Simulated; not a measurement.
# Cl interstitial in Na₂CdCl₄: how the atoms around it move

A Cl interstitial in Na₂CdCl₄, a crystal with space group Pbam: charge state +1, in a supercell of 43 atoms. The atoms were relaxed with r²SCAN.

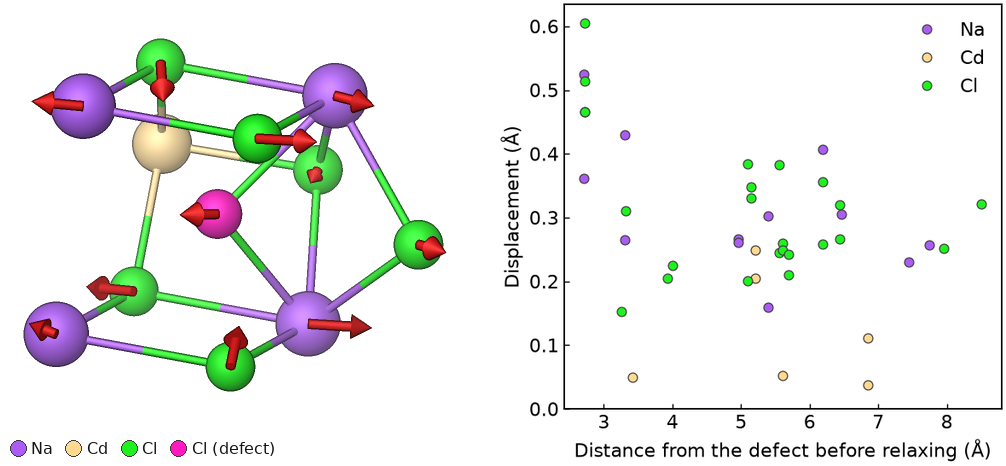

Left: the surroundings of the defect before relaxing, with arrows 2 times as long as the displacements. Right: how far each other atom moves.

The nearest neighbours of the Cl atom are two Na and four Cl. Some of them move toward it and others away: Na from 2.71 Å to 3.15–3.36 Å; Cl from 2.72 Å to 2.30–3.14 Å. Two Cl and two Na from farther out come as near as that, 3.15–3.44 Å away. Cl itself leaves the site's centre by 0.36 Å. The largest displacement of another atom is 0.61 Å; beyond 3.5 Å, half the shortest distance between a defect and its periodic image, no atom moves by more than 0.41 Å.

The run (relaxation of atoms, r2SCAN, Na12Cd6Cl25, 43 atoms, charge +1, k-mesh 1×1×1, cutoff 500 eV) took 2.5 min on 4 threads of Arm Neoverse V2, shared host.
